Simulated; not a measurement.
# AlN₂ (quartet): RPA-PBE over vertical spin and charge gaps, cc-pVTZ

Aim: run AlN₂ (quartet) with these functionals over vertical spin and charge gaps, and hold them against the top wave-function level at the same points.

Computed with an electronic-structure code, Gaussian basis. Level: cc-pVTZ, all electrons in the functionals, frozen cores in the correlation of double hybrids and RPA.

The runs, in order: RPA-PBE, at charge 0, quartet; charge 0, doublet; charge 0, sextet; charge 1, triplet; charge 1, quintet.

6 further runs of the same task are left out: 1 for a known fault of the program, 5 set aside as unsound or not needed.

## (1) The geometry

The geometry is a PBE0/def2-TZVP stationary point (not a proven minimum).

3 atoms, charge 0, spin multiplicity 4.

Atoms are counted from 1 here; the program's logs count them from 0.

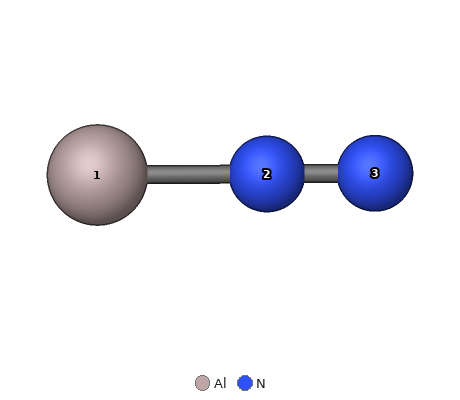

The structure; aluminium light grey, nitrogen blue; atoms are numbered from 1 in the order of the file.

No dispersion term is added.

The geometry shown and the zero of energy belong to the point charge 0, quartet. The yardstick, UCCSD(T), and other wave-function levels (R restricted, U unrestricted, valence and pair active spaces) come from earlier runs.

## (2) RPA-PBE, charge 0, quartet

Input file in.yaml:

```yaml
crystal:
  periodic: [false, false, false]
  atoms:
    - {symbol: Al, position_ang: [0.000000, 0.000000, 1.569200]}
    - {symbol: N, position_ang: [0.000000, 0.000000, -0.216000]}
    - {symbol: N, position_ang: [0.000000, 0.000000, -1.353200]}
basis:
  gaussian: {orbitals: cc-pVTZ}
magnetization: {spin_polarized: true, initial_magnetization: 3}
hamiltonian: {xc: {name: PBE}}
correlation: {method: rpa, electrons: outside_noble_gas}
```

Launch:

```
$ dft run in.yaml --threads 2 --pin off --events-out ev --progress --plain --max-ram 24576MiB --backend cuda --devices 0, --max-vram 18GiB
```

Standard output:

```text
Functional definition: PBE
  name "PBE"
  cite "Perdew, Burke & Ernzerhof, Phys. Rev. Lett. 77, 3865 (1996) doi:10.1103/PhysRevLett.77.3865"
  parent pbe
  parameter kappa = 0.804
  parameter beta = 0.06672455060314922
  exchange = pbe_x(kappa = kappa, mu = beta*pi^2/3)
  correlation = pbe_c(beta = beta)
586 factors; integrals over basis functions are off by at most 1.2e-3 eV
mean field evaluation 1: about -9551.3796 eV, gradient 5.2e1 eV
mean field evaluation 2: about -9551.3745 eV, gradient 5.2e1 eV
mean field evaluation 4: about -9562.5047 eV, gradient 3.5e1 eV
mean field evaluation 8: about -9568.1154 eV, gradient 1.0e0 eV
mean field evaluation 16: about -9568.1230 eV, gradient 5.6e-5 eV
mean field evaluation 32: about -9521.3803 eV, gradient 4.4e1 eV
mean field -9568.12299182 eV, -351.6220344425 hartree, gradient 2.0e-6 eV, S^2 3.755413; 0 other end points of the search recorded, 0 dependent functions left out
7 core orbitals not correlated: weight in the atoms' cores, before any rotation towards them, 1.000 or more for the frozen orbitals, at most 0.000 for the correlated occupied ones
reference -9544.34443343 eV, -350.7481885394 hartree; 8, 5 occupied and 79, 82 virtual orbitals, 586 factors
Total energy: -9562.58087035 eV, -351.4183652352 hartree
```

Run time: 14 s. Hardware: 1 × H100 (card shared with other runs) with 2 threads of AMD EPYC 7R13, shared host; peak host memory 0.87 GiB.

From the report: ⟨S²⟩ of the determinant 3.755 (pure quartet: 3.75).

## (3) RPA-PBE, charge 0, doublet

Edit in.yaml of step 2 so:

```diff
@@ -8,3 +8,3 @@
   gaussian: {orbitals: cc-pVTZ}
-magnetization: {spin_polarized: true, initial_magnetization: 3}
+magnetization: {spin_polarized: true, initial_magnetization: 1}
 hamiltonian: {xc: {name: PBE}}
```

The command is unchanged.

Standard output:

```text
Functional definition: PBE
  name "PBE"
  cite "Perdew, Burke & Ernzerhof, Phys. Rev. Lett. 77, 3865 (1996) doi:10.1103/PhysRevLett.77.3865"
  parent pbe
  parameter kappa = 0.804
  parameter beta = 0.06672455060314922
  exchange = pbe_x(kappa = kappa, mu = beta*pi^2/3)
  correlation = pbe_c(beta = beta)
586 factors; integrals over basis functions are off by at most 1.2e-3 eV
mean field evaluation 1: about -9564.9403 eV, gradient 3.3e1 eV
mean field evaluation 2: about -9564.9358 eV, gradient 3.3e1 eV
mean field evaluation 4: about -9569.4166 eV, gradient 6.0e0 eV
mean field evaluation 8: about -9569.7438 eV, gradient 3.0e-1 eV
mean field evaluation 16: about -9569.7435 eV, gradient 3.7e-4 eV
mean field evaluation 32: about -9566.9857 eV, gradient 6.7e-1 eV
mean field evaluation 64: about -9564.8968 eV, gradient 2.4e1 eV
mean field evaluation 96: about -9569.7412 eV, gradient 3.8e-1 eV
mean field -9569.74345417 eV, -351.6815853355 hartree, gradient 6.2e-6 eV, S^2 0.754913; 8 other end points of the search recorded, 0 dependent functions left out
7 core orbitals not correlated: weight in the atoms' cores, before any rotation towards them, 1.000 or more for the frozen orbitals, at most 0.000 for the correlated occupied ones
reference -9545.87183165 eV, -350.8043193887 hartree; 7, 6 occupied and 80, 81 virtual orbitals, 586 factors
Total energy: -9564.46032653 eV, -351.4874339757 hartree
```

Run time: 11 s. Hardware: 1 × H100 (card shared with other runs) with 2 threads of AMD EPYC 7R13, shared host; peak host memory 0.87 GiB.

From the report: ⟨S²⟩ of the determinant 0.755 (pure doublet: 0.75).

From charge 0, quartet: -1.879 eV.

## (4) RPA-PBE, charge 0, sextet

Edit in.yaml of step 3 so:

```diff
@@ -8,3 +8,3 @@
   gaussian: {orbitals: cc-pVTZ}
-magnetization: {spin_polarized: true, initial_magnetization: 1}
+magnetization: {spin_polarized: true, initial_magnetization: 5}
 hamiltonian: {xc: {name: PBE}}
```

The command is unchanged.

Standard output:

```text
Functional definition: PBE
  name "PBE"
  cite "Perdew, Burke & Ernzerhof, Phys. Rev. Lett. 77, 3865 (1996) doi:10.1103/PhysRevLett.77.3865"
  parent pbe
  parameter kappa = 0.804
  parameter beta = 0.06672455060314922
  exchange = pbe_x(kappa = kappa, mu = beta*pi^2/3)
  correlation = pbe_c(beta = beta)
586 factors; integrals over basis functions are off by at most 1.2e-3 eV
mean field evaluation 1: about -9553.2444 eV, gradient 4.1e1 eV
mean field evaluation 2: about -9553.2391 eV, gradient 4.1e1 eV
mean field evaluation 4: about -9559.1640 eV, gradient 1.1e1 eV
mean field evaluation 8: about -9560.0717 eV, gradient 3.3e0 eV
mean field evaluation 16: about -9560.1145 eV, gradient 4.7e-4 eV
mean field evaluation 32: about -9560.2174 eV, gradient 1.3e-6 eV
mean field evaluation 64: about -9559.7411 eV, gradient 8.5e-1 eV
mean field evaluation 96: about -9560.1145 eV, gradient 1.2e-6 eV
mean field evaluation 128: about -9560.1302 eV, gradient 1.6e0 eV
mean field evaluation 160: about -9557.6188 eV, gradient 1.1e1 eV
mean field -9560.21739834 eV, -351.3315092409 hartree, gradient 1.4e-6 eV, S^2 8.754773; 10 other end points of the search recorded, 0 dependent functions left out
7 core orbitals not correlated: weight in the atoms' cores, before any rotation towards them, 1.000 or more for the frozen orbitals, at most 0.000 for the correlated occupied ones
reference -9538.25824918 eV, -350.5245253938 hartree; 9, 4 occupied and 78, 83 virtual orbitals, 586 factors
Total energy: -9554.92532607 eV, -351.1370291721 hartree
```

Run time: 32 s. Hardware: 1 × H100 (card shared with other runs) with 2 threads of AMD EPYC 7R13, shared host; peak host memory 0.86 GiB.

From the report: ⟨S²⟩ of the determinant 8.755 (pure sextet: 8.75).

From charge 0, quartet: +7.656 eV.

## (5) RPA-PBE, charge 1, triplet

Edit in.yaml of step 4 so:

```diff
@@ -8,3 +8,4 @@
   gaussian: {orbitals: cc-pVTZ}
-magnetization: {spin_polarized: true, initial_magnetization: 5}
+total_charge: 1
+magnetization: {spin_polarized: true, initial_magnetization: 2}
 hamiltonian: {xc: {name: PBE}}
```

The command is unchanged.

Standard output:

```text
Functional definition: PBE
  name "PBE"
  cite "Perdew, Burke & Ernzerhof, Phys. Rev. Lett. 77, 3865 (1996) doi:10.1103/PhysRevLett.77.3865"
  parent pbe
  parameter kappa = 0.804
  parameter beta = 0.06672455060314922
  exchange = pbe_x(kappa = kappa, mu = beta*pi^2/3)
  correlation = pbe_c(beta = beta)
586 factors; integrals over basis functions are off by at most 1.2e-3 eV
mean field evaluation 1: about -9520.2259 eV, gradient 8.0e1 eV
mean field evaluation 2: about -9520.2178 eV, gradient 8.0e1 eV
mean field evaluation 4: about -9557.3582 eV, gradient 2.9e1 eV
mean field evaluation 8: about -9560.7215 eV, gradient 4.0e0 eV
mean field evaluation 16: about -9560.8458 eV, gradient 6.3e-4 eV
mean field evaluation 32: about -9557.0488 eV, gradient 8.1e-4 eV
mean field evaluation 64: about -9519.1740 eV, gradient 4.4e1 eV
mean field -9560.84576236 eV, -351.3546011928 hartree, gradient 1.8e-6 eV, S^2 2.002516; 3 other end points of the search recorded, 0 dependent functions left out
7 core orbitals not correlated: weight in the atoms' cores, before any rotation towards them, 1.000 or more for the frozen orbitals, at most 0.000 for the correlated occupied ones
reference -9537.95999271 eV, -350.5135646707 hartree; 7, 5 occupied and 80, 82 virtual orbitals, 586 factors
Total energy: -9555.33494461 eV, -351.1520823758 hartree
```

Run time: 19 s. Hardware: 1 × H100 (card shared with other runs) with 2 threads of AMD EPYC 7R13, shared host; peak host memory 0.86 GiB.

From the report: ⟨S²⟩ of the determinant 2.003 (pure triplet: 2.00).

From charge 0, quartet: +7.246 eV.

## (6) RPA-PBE, charge 1, quintet

Edit in.yaml of step 5 so:

```diff
@@ -9,3 +9,3 @@
 total_charge: 1
-magnetization: {spin_polarized: true, initial_magnetization: 2}
+magnetization: {spin_polarized: true, initial_magnetization: 4}
 hamiltonian: {xc: {name: PBE}}
```

Same command.

Standard output:

```text
Functional definition: PBE
  name "PBE"
  cite "Perdew, Burke & Ernzerhof, Phys. Rev. Lett. 77, 3865 (1996) doi:10.1103/PhysRevLett.77.3865"
  parent pbe
  parameter kappa = 0.804
  parameter beta = 0.06672455060314922
  exchange = pbe_x(kappa = kappa, mu = beta*pi^2/3)
  correlation = pbe_c(beta = beta)
586 factors; integrals over basis functions are off by at most 1.2e-3 eV
mean field evaluation 1: about -9535.0764 eV, gradient 6.7e1 eV
mean field evaluation 2: about -9535.0691 eV, gradient 6.7e1 eV
mean field evaluation 4: about -9550.5752 eV, gradient 2.4e1 eV
mean field evaluation 8: about -9554.9661 eV, gradient 1.0e0 eV
mean field evaluation 16: about -9554.9703 eV, gradient 1.5e-4 eV
mean field evaluation 32: about -9554.9514 eV, gradient 1.2e0 eV
mean field evaluation 64: about -9483.5378 eV, gradient 4.2e1 eV
mean field -9554.97032957 eV, -351.1386830203 hartree, gradient 8.8e-6 eV, S^2 6.009886; 5 other end points of the search recorded, 0 dependent functions left out
7 core orbitals not correlated: weight in the atoms' cores, before any rotation towards them, 1.000 or more for the frozen orbitals, at most 0.000 for the correlated occupied ones
reference -9532.54654715 eV, -350.3146242157 hartree; 8, 4 occupied and 79, 83 virtual orbitals, 586 factors
Total energy: -9549.18278385 eV, -350.9259946378 hartree
```

Run time: 10 s. Hardware: 1 × H100 (card shared with other runs) with 2 threads of AMD EPYC 7R13, shared host; peak host memory 0.87 GiB.

From the report: ⟨S²⟩ of the determinant 6.010 (pure quintet: 6.00).

From charge 0, quartet: +13.398 eV.

## (7) Against the wave-function levels

No level is safe as a reference over these points; UCCSD(T) serves as a yardstick only. It comes from earlier runs at the same points. Energies in eV, counted from charge 0, quartet; blanks weren't run or aren't comparable.

```csv
level,quartet to doublet,quartet to sextet,ionisation to the triplet cation,ionisation to the quintet cation
UCCSD(T),-1.825,7.753,7.039,13.219
RPA-PBE,-1.879,7.656,7.246,13.398
```

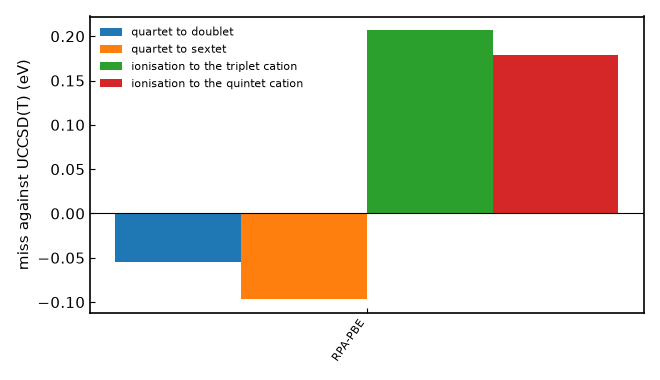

Misses of the gaps against UCCSD(T).

Largest miss and mean time a point (UCCSD(T) took 19 s a point; shared hosts):

```csv
level,largest miss (eV),where,time a point
RPA-PBE,+0.207,ionisation to the triplet cation,17 s
```

## (8) What came out

```
                                  quantity                                         value
              quartet to doublet, UCCSD(T)                                     -1.825 eV
               quartet to sextet, UCCSD(T)                                      7.753 eV
ionisation to the triplet cation, UCCSD(T)                                      7.039 eV
ionisation to the quintet cation, UCCSD(T)                                     13.219 eV
                     largest miss, RPA-PBE  +0.207 eV (ionisation to the triplet cation)
```

**Reading.** RPA-PBE strays by up to 0.207 eV, at ionisation to the triplet cation. Functionals and the yardstick converge differently with the basis, so part of each miss in cc-pVTZ is the basis. The yardstick itself may be off where one determinant is a poor start.
